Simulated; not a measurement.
**Si$_{16}$C$_{15}$N: geometry relaxation (part 1 of 3)**

The run: geometry relaxation of Si$_{16}$C$_{15}$N (defect cell, 32 atoms in the cell). Method and program: DFT PBEsol, scalar-relativistic, plane waves, PAW, spin-polarised.

The structure derives from a Materials Project entry. It belongs to a series of runs on one base structure; here: N_C, charge +0, atoms relaxed at the host's cell.

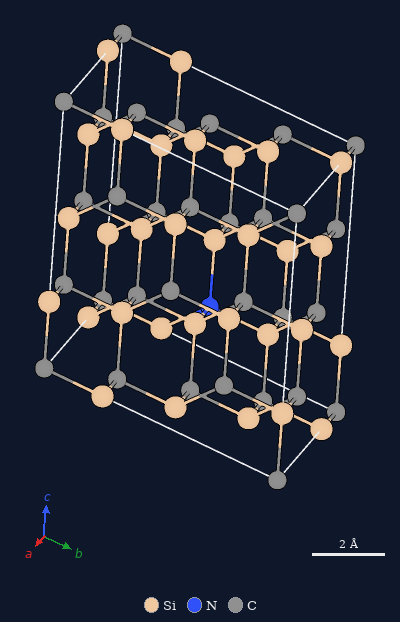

The starting structure (ball-and-stick view of the cell of the calculation, seen slightly off an axis). An atom can appear more than once, as a periodic image. Near neighbours in the periodic cell (some may lie outside the picture): Si has 3 C at 1.89 Å and 1 N at 1.89 Å; Si has 4 C at 1.89 Å; N has 4 Si at 1.89 Å; C has 4 Si at 1.89 Å.

**Results in brief**

| quantity | value |
| --- | --- |
| outcome | converged |
| electrons treated | 129 |
| free energy | −14031.7704 eV |
| Fermi energy | 11.362 eV |
| gap on the k-point mesh | none (metallic) |
| net moment of the cell | 0.50 μB |
| integrated absolute moment | 0.52 μB |
| final volume | 330.80 Å³ |
| largest force (length of the vector) at the end | 0.019 eV/Å |
| hardware | 8 threads of Arm Neoverse V1, 24 GiB of memory available, shared host |
| wall time | 15 s (CPU time 1.9 min) |
| peak memory | 0.95 GiB |

**Notes**

The k-point mesh is coarse for a cell of this size, so the results may not be converged.

**The input**
```yaml
crystal:
  lattice:
    - [-4.3567947592, -4.3567947592, 4.3567947592]
    - [4.3567947592, -4.3567947592, -4.3567947592]
    - [4.3567947592, 4.3567947592, 4.3567947592]
  atoms:
    - { symbol: Si, position: [0.25, 0.75, 0.25], spin: 0.2 }
    - { symbol: Si, position: [0.0, 0.75, 0.5] }
    - { symbol: Si, position: [0.5, 0.5, 0.25], spin: 0.2 }
    - { symbol: Si, position: [0.25, 0.5, 0.5], spin: 0.2 }
    - { symbol: Si, position: [0.0, 0.5, 0.75] }
    - { symbol: Si, position: [0.75, 0.75, 0.75] }
    - { symbol: Si, position: [0.5, 0.75, 0.0] }
    - { symbol: Si, position: [0.0, 0.0, 0.25] }
    - { symbol: Si, position: [0.75, 0.25, 0.25] }
    - { symbol: Si, position: [0.5, 0.25, 0.5] }
    - { symbol: Si, position: [0.25, 0.25, 0.75] }
    - { symbol: Si, position: [0.0, 0.25, 0.0], spin: 0.2 }
    - { symbol: Si, position: [0.75, 0.5, 0.0] }
    - { symbol: Si, position: [0.75, 0.0, 0.5] }
    - { symbol: Si, position: [0.5, 0.0, 0.75] }
    - { symbol: Si, position: [0.25, 0.0, 0.0] }
    - { symbol: "N", position: [0.25, 0.5, 0.25], spin: 0.2 }
    - { symbol: C, position: [0.0, 0.5, 0.5] }
    - { symbol: C, position: [0.5, 0.25, 0.25] }
    - { symbol: C, position: [0.25, 0.25, 0.5] }
    - { symbol: C, position: [0.0, 0.25, 0.75] }
    - { symbol: C, position: [0.75, 0.5, 0.75] }
    - { symbol: C, position: [0.5, 0.5, 0.0] }
    - { symbol: C, position: [1.0, 0.75, 0.25] }
    - { symbol: C, position: [0.75, 0.0, 0.25] }
    - { symbol: C, position: [0.5, 0.0, 0.5] }
    - { symbol: C, position: [0.25, 0.0, 0.75] }
    - { symbol: C, position: [0.0, 0.0, 0.0] }
    - { symbol: C, position: [0.75, 0.25, 0.0] }
    - { symbol: C, position: [0.75, 0.75, 0.5] }
    - { symbol: C, position: [0.5, 0.75, 0.75] }
    - { symbol: C, position: [0.25, 0.75, 0.0] }
  host:
    lattice:
      - [0.0, 2.1783973796, 2.1783973796]
      - [2.1783973796, 0.0, 2.1783973796]
      - [2.1783973796, 2.1783973796, 0.0]
    atoms:
      - { symbol: Si, position: [0.25, 0.25, 0.25] }
      - { symbol: C, position: [0.0, 0.0, 0.0] }
basis:
  ecutwfc: 420
  xc_grid: 2
kpoints:
  mp_grid: { grid: [2, 2, 2], shift: [0.5, 0.5, 0.5] }
hamiltonian:
  xc: pbesol
scf:
  occupations: { method: gaussian, width: 0.02 }
  lower_state_search: "off"
output:
  forces: true
  stress: false
  eigenvalues: true
  populations: true
  charged_corrections:
    defect_position: [0.25, 0.5, 0.25]
    epsilon: [[10.4361, 0.0, 0.0], [0.0, 10.4361, 0.0], [0.0, 0.0, 10.4361]]
  write_density: true
  write_potential: true
  elf: true
  volumetric_format: npy
magnetization:
  spin_polarized: true
relax:
  adjacent_minimum: "off"
  f_tol: 0.03
  max_steps: 40
```

Run as:
```bash
dft run input.yaml --threads 8 --pin off --max-ram 16384MiB --backend cpu --events-out ev --progress --plain --runs-dir out
```

**Log**
```
Engine: dft, aarch64-unknown-linux-gnu
Pseudopotentials: kind: paw
Pseudopotential: Si, paw, valence charge 4, recommended cutoff 420 eV (normal), Si.paw
Pseudopotential: N, paw, valence charge 5, recommended cutoff 420 eV (normal), N.paw
Pseudopotential: C, paw, valence charge 4, recommended cutoff 420 eV (normal), C.paw
Functional definition: PBEsol
  exchange = pbesol_x
  correlation = pbesol_c
Crystal: 32 atoms, lattice volume = 330.797 Å³
Basis set: ecut = 420 eV, 6531 PW (Γ), exchange–correlation on 108×108×108 points (8 copies of the dense FFT grid, shifted against one another)
Bands: 97, of which v1, the nominal top of the filled ones, is band 65 counted from 1 (64 counted from 0)
Symmetry: 24 space group operations
Space group: I-43m (ITA 217), of the structure as read, at distance tolerance 6.9e-5 Å
Magnetic group: BNS 217.78 (UNI 1580), of the structure as read, at distance tolerance 6.9e-5 Å
k-points: 2 of 8 (time reversal used)
Non-local potential: Si, projectors of the file, l = 0: 2, l = 1: 2, l = 2: 2
Non-local potential: N, projectors of the file, l = 0: 2, l = 1: 2, l = 2: 1
Non-local potential: C, projectors of the file, l = 0: 2, l = 1: 2, l = 2: 1
PAW form: soft (Blöchl's): semilocal exchange-correlation on the pseudo side does not see the compensation charge
PAW frozen core: Si, regenerated for the run's functional, and the local potential with it (the file was generated under x = pbe(κ = 0.804, μ = 0.2195149727645171), c = pbe(β = 0.06672455060314922))
PAW frozen core: N, regenerated for the run's functional, and the local potential with it (the file was generated under x = pbe(κ = 0.804, μ = 0.2195149727645171), c = pbe(β = 0.06672455060314922))
PAW frozen core: C, regenerated for the run's functional, and the local potential with it (the file was generated under x = pbe(κ = 0.804, μ = 0.2195149727645171), c = pbe(β = 0.06672455060314922))
PAW one-centre angular grid: Si, 110 points (default); XC on 64 Gauss nodes
PAW one-centre angular grid: N, 110 points (default); XC on 64 Gauss nodes
PAW one-centre angular grid: C, 110 points (default); XC on 64 Gauss nodes
Initial density: superposition of atomic densities (chi_scale 0.1, normalization cell, long waves kept (reshape's long-wave potential 0.21 eV rms))
Starting moments: Σ|m| = 1 μB on 5 of 32 sites
Initial wavefunctions: pseudopotential atomic-orbital guess
Functional: x = pbesol(κ = 0.804, μ = 0.12345679012345678), c = pbesol(β = 0.046)
SCF iter   1: F=—  HF=-14060.462456 eV  |F-HF|=—  |Δ(HF+E_count)|=         —  Δρ=7.33e-2 (↑7.33e-2 ↓7.33e-2)  dr2=9.36e1  dr2_m=3.50e-2  M=0.490 μB ∫|m|=0.509 μB  β_m=0.30  ethr=3.10e-3  ⟨swp⟩=6.5  Hψ=1833  notcnv=0  defer=8
preconditioner: auto → Resta (q_TF=auto, 2.332 Å⁻¹)  ε∞=4.2  [insulator: Δε(μ)=0.041 eV  Ē_g=12.909 eV  σ=0.020 eV  W_gap=0.65  n_scr=78 (ndim 8)  ℏωp=23.2 eV  f_vac=0.000  D(μ)=20.45/eV (n_scr^D=200)  ε∞_Penn≈4.2]
spin=Collinear: Resta preconditioning applied to the charge; magnetization (m = ρ↑ − ρ↓) channel mixes plain (no charge-response kernel on spin).
SCF iter   2: F=—  HF=-14040.486357 eV  |F-HF|=—  |Δ(HF+E_count)|=    2.00e1  Δρ=4.07e-2 (↑4.05e-2 ↓4.07e-2)  dr2=2.88e1  dr2_m=1.79e-2  M=0.498 μB ∫|m|=0.515 μB  β_m=0.30  ethr=3.10e-3  ⟨swp⟩=3.0  Hψ=756  notcnv=0  defer=100
SCF iter   3: F=—  HF=-14032.087365 eV  |F-HF|=—  |Δ(HF+E_count)|=    8.40e0  Δρ=1.47e-2 (↑1.41e-2 ↓1.47e-2)  dr2=1.62e0  dr2_m=9.06e-3  M=0.500 μB ∫|m|=0.551 μB  β_m=0.30  ethr=3.10e-3  ⟨swp⟩=4.5  Hψ=664  notcnv=0  defer=100
SCF iter   4: F=—  HF=-14031.688297 eV  |F-HF|=—  |Δ(HF+E_count)|=   3.99e-1  Δρ=3.97e-3 (↑3.97e-3 ↓3.95e-3)  dr2=1.27e-1  dr2_m=4.84e-3  M=0.500 μB ∫|m|=0.514 μB  β_m=0.30  ethr=1.26e-3  ⟨swp⟩=3.8  Hψ=680  notcnv=0  defer=98
SCF iter   5: F=—  HF=-14031.678382 eV  |F-HF|=—  |Δ(HF+E_count)|=   9.92e-3  Δρ=1.66e-3 (↑1.66e-3 ↓1.41e-3)  dr2=1.54e-2  dr2_m=2.68e-3  M=0.500 μB ∫|m|=0.513 μB  β_m=0.30  ethr=9.84e-5  ⟨swp⟩=3.5  Hψ=572  notcnv=0  defer=104
SCF iter   6: F=—  HF=-14031.679021 eV  |F-HF|=—  |Δ(HF+E_count)|=   6.40e-4  Δρ=1.04e-3 (↑8.16e-4 ↓1.04e-3)  dr2=3.13e-3  dr2_m=1.49e-3  M=0.500 μB ∫|m|=0.512 μB  β_m=0.30  ethr=1.19e-5  ⟨swp⟩=2.0  Hψ=670  notcnv=0  defer=104
SCF iter   7: F=—  HF=-14031.680385 eV  |F-HF|=—  |Δ(HF+E_count)|=   1.36e-3  Δρ=5.92e-4 (↑5.92e-4 ↓4.98e-4)  dr2=3.71e-4  dr2_m=8.42e-4  M=0.500 μB ∫|m|=0.512 μB  β_m=0.30  ethr=2.43e-6  ⟨swp⟩=2.0  Hψ=497  notcnv=0  defer=104
Mixer restart at iter 7: flushing history
spin-set hold released at iteration 7 (site moments contracting): the magnetisation degrees of freedom join the quasi-Newton model from the next iteration; the mixer history was flushed
SCF iter   8: F=—  HF=-14031.680797 eV  |F-HF|=—  |Δ(HF+E_count)|=   4.12e-4  Δρ=4.21e-4 (↑4.21e-4 ↓3.89e-4)  dr2=1.27e-4  dr2_m=4.72e-4  M=0.500 μB ∫|m|=0.512 μB  β_m=0.65  ethr=2.87e-7  ⟨swp⟩=1.8  Hψ=383  notcnv=0  defer=104
SCF iter   9: F=—  HF=-14031.681376 eV  |F-HF|=—  |Δ(HF+E_count)|=   5.80e-4  Δρ=8.51e-5 (↑8.51e-5 ↓3.88e-5)  dr2=1.72e-5  dr2_m=9.15e-6  M=0.500 μB ∫|m|=0.513 μB  β_m=0.64  ethr=9.85e-8  ⟨swp⟩=2.5  Hψ=546  notcnv=0  defer=104
iter 10 did not close the SCF: its close was put off for a magnetic moment that had not settled (scf_convergence_deferred on its scf_iter line)
SCF iter  10: F=-14031.681385 eV  HF=-14031.681385 eV  |F-HF|=2.26e-7  |Δ(HF+E_count)|=   8.45e-6  Δρ=2.07e-5 (↑1.16e-5 ↓2.07e-5)  dr2=8.63e-7  dr2_m=6.95e-7  M=0.500 μB ∫|m|=0.513 μB  β_m=0.69  ethr=1.33e-8  ⟨swp⟩=19.8  Hψ=3934  notcnv=0
iter 11 did not close the SCF: its close was put off for a magnetic moment that had not settled (scf_convergence_deferred on its scf_iter line)
SCF iter  11: F=-14031.681386 eV  HF=-14031.681385 eV  |F-HF|=7.77e-8  |Δ(HF+E_count)|=   8.28e-7  Δρ=6.05e-6 (↑6.05e-6 ↓4.64e-6)  dr2=3.60e-8  dr2_m=7.82e-8  M=0.500 μB ∫|m|=0.513 μB  β_m=0.78  ethr=6.69e-10  ⟨swp⟩=7.2  Hψ=2268  notcnv=0
SCF iter  12: F=-14031.681386 eV  HF=-14031.681386 eV  |F-HF|=4.47e-9  |Δ(HF+E_count)|=   1.08e-7  Δρ=1.25e-6 (↑1.18e-6 ↓1.25e-6)  dr2=1.48e-9  dr2_m=4.20e-9  M=0.500 μB ∫|m|=0.513 μB  ethr=2.79e-11  ⟨swp⟩=6.5  Hψ=2029  notcnv=0
SCF 1 converged in 12 iterations: F = -14031.681386 eV  dr2 = 1.48e-9
  greatest PAW one-centre occupation: 0.789 electrons in one spin orbital (limit 2), on the N atom at site 16 (counted from 0), in its partial waves of l = 0
relax step   1: F+E_penalty+E_count = -14031.68138554 eV  Δ(F+E_penalty+E_count) = +0.000e0 eV  max|allowed force component| = 5.192e-1 eV/Å  Δτ_max = 0.0000 Å  (12 SCF iters, dr2 threshold 2.25e-5 eV, accepted)
Initial density: handed on by an earlier stage of this run
Starting moments: Σ|m| = 1 μB on 5 of 32 sites; this step starts from the density that it was given
Initial wavefunctions: those handed on with the density
iter 1 solved again at ethr=2.60e-5 eV; its pass at ethr=3.10e-3 eV (dr2=3.35e-2 eV) is discarded
SCF iter   1: F=—  HF=-14031.762986 eV  |F-HF|=—  |Δ(HF+E_count)|=         —  Δρ=1.13e-3 (↑1.11e-3 ↓1.13e-3)  dr2=3.50e-2  dr2_m=7.65e-6  M=0.500 μB ∫|m|=0.515 μB  β_m=0.30  ethr=2.60e-5  ⟨swp⟩=2.0  Hψ=1000  notcnv=0  defer=102
preconditioner: auto → Resta (q_TF=auto, 2.332 Å⁻¹)  ε∞=4.7  [insulator: Δε(μ)=0.082 eV  Ē_g=12.022 eV  σ=0.020 eV  W_gap=0.67  n_scr=78 (ndim 8)  ℏωp=23.2 eV  f_vac=0.000  D(μ)=19.28/eV (n_scr^D=200)  ε∞_Penn≈4.7]
spin=Collinear: Resta preconditioning applied to the charge; magnetization (m = ρ↑ − ρ↓) channel mixes plain (no charge-response kernel on spin).
SCF iter   2: F=—  HF=-14031.756976 eV  |F-HF|=—  |Δ(HF+E_count)|=   6.01e-3  Δρ=7.66e-4 (↑7.53e-4 ↓7.66e-4)  dr2=1.45e-2  dr2_m=4.88e-6  M=0.500 μB ∫|m|=0.515 μB  β_m=0.58  ethr=2.60e-5  ⟨swp⟩=1.0  Hψ=286  notcnv=0  defer=102
SCF iter   3: F=—  HF=-14031.752680 eV  |F-HF|=—  |Δ(HF+E_count)|=   4.30e-3  Δρ=1.05e-4 (↑1.05e-4 ↓1.03e-4)  dr2=1.40e-4  dr2_m=5.51e-7  M=0.500 μB ∫|m|=0.515 μB  β_m=0.67  ethr=1.12e-5  ⟨swp⟩=2.5  Hψ=502  notcnv=0  defer=102
SCF iter   4: F=—  HF=-14031.752654 eV  |F-HF|=—  |Δ(HF+E_count)|=   2.52e-5  Δρ=4.69e-5 (↑4.66e-5 ↓4.69e-5)  dr2=2.38e-5  dr2_m=9.53e-8  M=0.500 μB ∫|m|=0.516 μB  β_m=0.71  ethr=1.08e-7  ⟨swp⟩=2.2  Hψ=647  notcnv=0  defer=102
SCF iter   5: F=-14031.752649 eV  HF=-14031.752651 eV  |F-HF|=2.30e-6  |Δ(HF+E_count)|=   3.44e-6  Δρ=1.38e-5 (↑1.38e-5 ↓1.24e-5)  dr2=3.20e-6  dr2_m=7.51e-9  M=0.500 μB ∫|m|=0.516 μB  ethr=1.31e-8  ⟨swp⟩=17.8  Hψ=3389  notcnv=0
SCF 2 converged in 5 iterations: F = -14031.752649 eV  dr2 = 3.20e-6
  greatest PAW one-centre occupation: 0.788 electrons in one spin orbital (limit 2), on the N atom at site 16 (counted from 0), in its partial waves of l = 0
relax step   2: F+E_penalty+E_count = -14031.75264856 eV  Δ(F+E_penalty+E_count) = -7.126e-2 eV  max|allowed force component| = 2.153e-1 eV/Å  Δτ_max = 0.0137 Å  (5 SCF iters, dr2 threshold 1.68e-5 eV, accepted)
SCF iter   1: F=—  HF=-14031.775710 eV  |F-HF|=—  |Δ(HF+E_count)|=         —  Δρ=8.80e-4 (↑8.59e-4 ↓8.80e-4)  dr2=1.71e-2  dr2_m=4.53e-6  M=0.500 μB ∫|m|=0.516 μB  β_m=0.30  ethr=9.79e-5  ⟨swp⟩=3.0  Hψ=786  notcnv=0  defer=106
preconditioner: auto → Resta (q_TF=auto, 2.332 Å⁻¹)  ε∞=4.7  [insulator: Δε(μ)=0.083 eV  Ē_g=12.021 eV  σ=0.020 eV  W_gap=0.67  n_scr=78 (ndim 8)  ℏωp=23.2 eV  f_vac=0.000  D(μ)=19.28/eV (n_scr^D=200)  ε∞_Penn≈4.7]
spin=Collinear: Resta preconditioning applied to the charge; magnetization (m = ρ↑ − ρ↓) channel mixes plain (no charge-response kernel on spin).
SCF iter   2: F=—  HF=-14031.772579 eV  |F-HF|=—  |Δ(HF+E_count)|=   3.13e-3  Δρ=5.86e-4 (↑5.70e-4 ↓5.86e-4)  dr2=6.82e-3  dr2_m=2.70e-6  M=0.500 μB ∫|m|=0.517 μB  β_m=0.56  ethr=1.33e-5  ⟨swp⟩=1.0  Hψ=448  notcnv=0  defer=106
SCF iter   3: F=—  HF=-14031.770511 eV  |F-HF|=—  |Δ(HF+E_count)|=   2.07e-3  Δρ=9.17e-5 (↑8.96e-5 ↓9.17e-5)  dr2=7.53e-5  dr2_m=2.84e-7  M=0.500 μB ∫|m|=0.517 μB  β_m=0.67  ethr=5.29e-6  ⟨swp⟩=2.0  Hψ=474  notcnv=0  defer=106
SCF iter   4: F=—  HF=-14031.770415 eV  |F-HF|=—  |Δ(HF+E_count)|=   9.57e-5  Δρ=3.21e-5 (↑3.21e-5 ↓3.03e-5)  dr2=1.62e-5  dr2_m=4.97e-8  M=0.500 μB ∫|m|=0.517 μB  β_m=0.67  ethr=5.84e-8  ⟨swp⟩=2.0  Hψ=530  notcnv=0  defer=106
iter 5 did not close the SCF: its close was put off for a magnetic moment that had not settled (scf_convergence_deferred on its scf_iter line)
SCF iter   5: F=-14031.770412 eV  HF=-14031.770413 eV  |F-HF|=2.32e-7  |Δ(HF+E_count)|=   2.66e-6  Δρ=8.30e-6 (↑8.28e-6 ↓8.30e-6)  dr2=8.72e-7  dr2_m=6.06e-9  M=0.500 μB ∫|m|=0.517 μB  β_m=0.72  ethr=2.25e-9  ⟨swp⟩=15.2  Hψ=3287  notcnv=0
SCF iter   6: F=-14031.770413 eV  HF=-14031.770413 eV  |F-HF|=2.33e-8  |Δ(HF+E_count)|=   5.83e-8  Δρ=2.25e-6 (↑2.22e-6 ↓2.25e-6)  dr2=6.72e-8  dr2_m=5.37e-10  M=0.500 μB ∫|m|=0.517 μB  ethr=6.76e-10  ⟨swp⟩=6.5  Hψ=2167  notcnv=0
SCF 3 converged in 6 iterations: F = -14031.770413 eV  dr2 = 6.72e-8
  greatest PAW one-centre occupation: 0.787 electrons in one spin orbital (limit 2), on the N atom at site 16 (counted from 0), in its partial waves of l = 0
relax step   3: F+E_penalty+E_count = -14031.77041256 eV  Δ(F+E_penalty+E_count) = -1.776e-2 eV  max|allowed force component| = 1.641e-2 eV/Å  Δτ_max = 0.0111 Å  (6 SCF iters, dr2 threshold 2.90e-6 eV, accepted)
iter 1 solved again at ethr=5.22e-11 eV; its pass at ethr=3.10e-3 eV (dr2=6.73e-8 eV) is discarded
SCF iter   1: F=—  HF=-14031.770413 eV  |F-HF|=—  |Δ(HF+E_count)|=         —  Δρ=2.25e-6 (↑2.22e-6 ↓2.25e-6)  dr2=6.72e-8  dr2_m=5.38e-10  M=0.500 μB ∫|m|=0.517 μB  β_m=0.30  ethr=5.22e-11  ⟨swp⟩=1.0  Hψ=928  notcnv=0
spin=Collinear: Resta preconditioning applied to the charge; magnetization (m = ρ↑ − ρ↓) channel mixes plain (no charge-response kernel on spin).
iter 2 did not close the SCF: its close was put off for a magnetic moment that had not settled (scf_convergence_deferred on its scf_iter line)
SCF iter   2: F=-14031.770413 eV  HF=-14031.770413 eV  |F-HF|=4.13e-9  |Δ(HF+E_count)|=   1.92e-9  Δρ=1.60e-6 (↑1.56e-6 ↓1.60e-6)  dr2=3.02e-8  dr2_m=3.32e-10  M=0.500 μB ∫|m|=0.517 μB  β_m=0.60  ethr=5.21e-11  ⟨swp⟩=7.0  Hψ=1687  notcnv=0
SCF iter   3: F=-14031.770413 eV  HF=-14031.770413 eV  |F-HF|=3.06e-10  |Δ(HF+E_count)|=   3.29e-9  Δρ=4.50e-7 (↑4.50e-7 ↓4.12e-7)  dr2=2.65e-9  dr2_m=3.47e-11  M=0.500 μB ∫|m|=0.517 μB  ethr=2.34e-11  ⟨swp⟩=5.2  Hψ=1844  notcnv=0
SCF 4 converged in 3 iterations: F = -14031.770413 eV  dr2 = 2.65e-9
relax step   4: F+E_penalty+E_count = -14031.77041258 eV  Δ(F+E_penalty+E_count) = -2.437e-8 eV  max|allowed force component| = 1.636e-2 eV/Å  Δτ_max = 0.0000 Å  (3 SCF iters, accepted)
```
